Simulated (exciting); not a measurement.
# Pb: 7 runs along one coordinate

System: Pb (1 atom in the cell).
Method: Kohn-Sham DFT of a periodic cell, PBE, all-electron LAPW+lo, shipped species files, no spin polarisation (exciting sodium).

The 7 runs differ only in the geometry, by an even scaling of the cell at fixed fractional positions. The structure derives from an entry of the Crystallography Open Database.

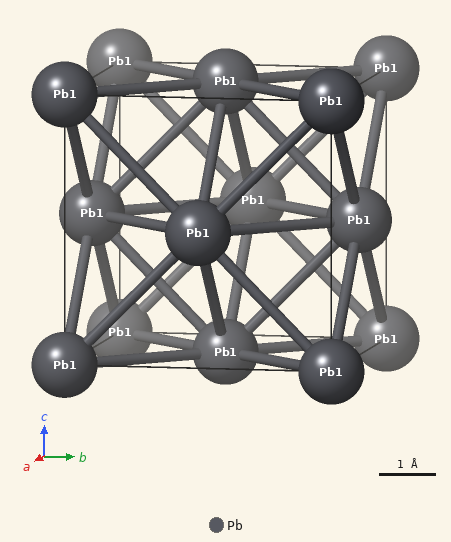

Figure 1. The structure of run 4 (ball-and-stick view of the cell 4 times as large as that of the calculation, set on its symmetry axes, seen slightly off an axis; atoms are numbered from 1 in the order of the input).

**Input of run 4**
```
<input>
  <title>Pb</title>
  <structure speciespath="./" tshift="false">
    <crystal scale="1">
      <basevect>0.000000000000 4.677109952971 4.677109952971</basevect>
      <basevect>4.677109952971 0.000000000000 4.677109952971</basevect>
      <basevect>4.677109952971 4.677109952971 0.000000000000</basevect>
    </crystal>
    <species speciesfile="Pb.xml" rmt="2.3">
      <atom coord="0.000000000000 0.000000000000 0.000000000000"/>
    </species>
  </structure>
  <groundstate do="fromscratch" ngridk="9 9 9" rgkmax="9" gmaxvr="14" lmaxapw="10" lmaxmat="10" lmaxvr="8" xctype="GGA_PBE" stype="Fermi Dirac" swidth="0.00183747" nempty="8" ValenceRelativity="iora*" epsengy="1e-06" epspot="1e-06" maxscl="80" tforce="true" outputlevel="normal"/>
</input>
```

Command:
```bash
OMP_NUM_THREADS=1 exciting_smp
```

Run 6 has the same physical settings and fractional positions; its lattice vectors (Å) are:
```
   0.000000    2.507590    2.507590
   2.507590    0.000000    2.507590
   2.507590    2.507590    0.000000
```

**Results, with one run withheld**

| run | volume per atom (Å³) | free energy per atom, from the lowest run given (meV) |
| --- | --- | --- |
| 1 | 28.503 | 55.88 |
| 2 | 29.110 | 35.34 |
| 3 | 29.716 | 20.50 |
| 4 | 30.323 | 10.07 |
| 5 | 30.929 | 3.45 |
| 6 | 31.535 | ? |
| 7 | 32.142 | 0.00 |

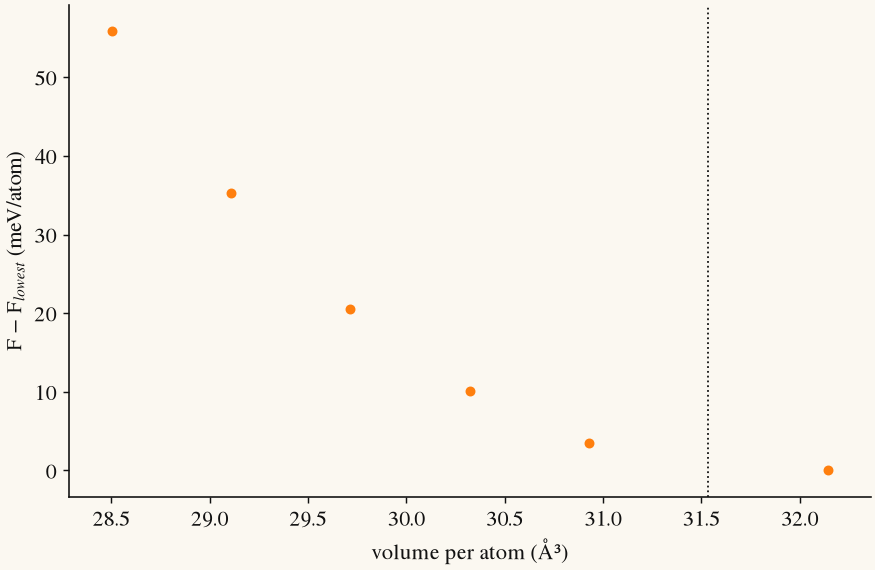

Figure 2. Free energy per atom of the runs given; the dotted line marks run 6.

Fit the runs given and predict run 6.

A cubic polynomial in V^(−2/3) (the Birch–Murnaghan form), fitted to the 6 runs given, misses them by at most 0.10 meV per atom. With x = V^(−2/3) − 0.10339 Å⁻², it reads F = 13.673 + 7170.8 x + 9.9269e+05 x² + 1.6418e+07 x³ (meV per atom). At run 6 it gives 0.35 meV per atom, and the run itself gives 0.24. The fit has its minimum at 31.920 Å³ per atom, where V d²F/dV² gives 35 GPa: the bulk modulus at this level, since symmetry fixes the shape and the positions.

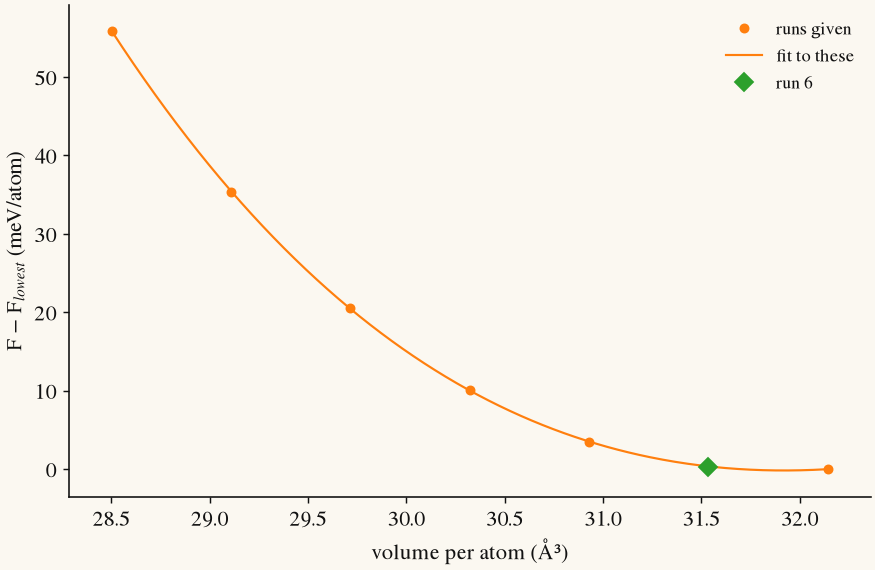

Figure 3. The fit and the withheld run.

**Some lines of the output (run 6)**
```
[...]
 Fermi energy                               :         0.25015143
 DOS at Fermi energy (states/Ha/cell)       :        11.80554811
 Absolute change in total energy   (target) :  0.441065E-04  ( 0.100000E-05)
 Total energy                               :    -20928.66315123
 DOS at Fermi energy (states/Ha/cell)       :        11.80554681
 Absolute change in total energy   (target) :  0.402559E-05  ( 0.100000E-05)
 Total energy                               :    -20928.66315148
 DOS at Fermi energy (states/Ha/cell)       :        11.80554669
 Absolute change in total energy   (target) :  0.252781E-06  ( 0.100000E-05)
 Total energy                               :    -20928.66315221
 DOS at Fermi energy (states/Ha/cell)       :        11.80554667
 Absolute change in total energy   (target) :  0.730623E-06  ( 0.100000E-05)
 Total energy                               :    -20928.66315032
 DOS at Fermi energy (states/Ha/cell)       :        11.80554678
```

Notes: Spin–orbit coupling is left out, which matters for Pb.

Wall-clock times: PBE equation of state (6 runs), 17 to 29 s each; PBE single point, 26 s. They ran on one thread of Intel Xeon 6975P-C (Granite Rapids). Each time covers all that its run computed. The hosts were shared with other jobs.
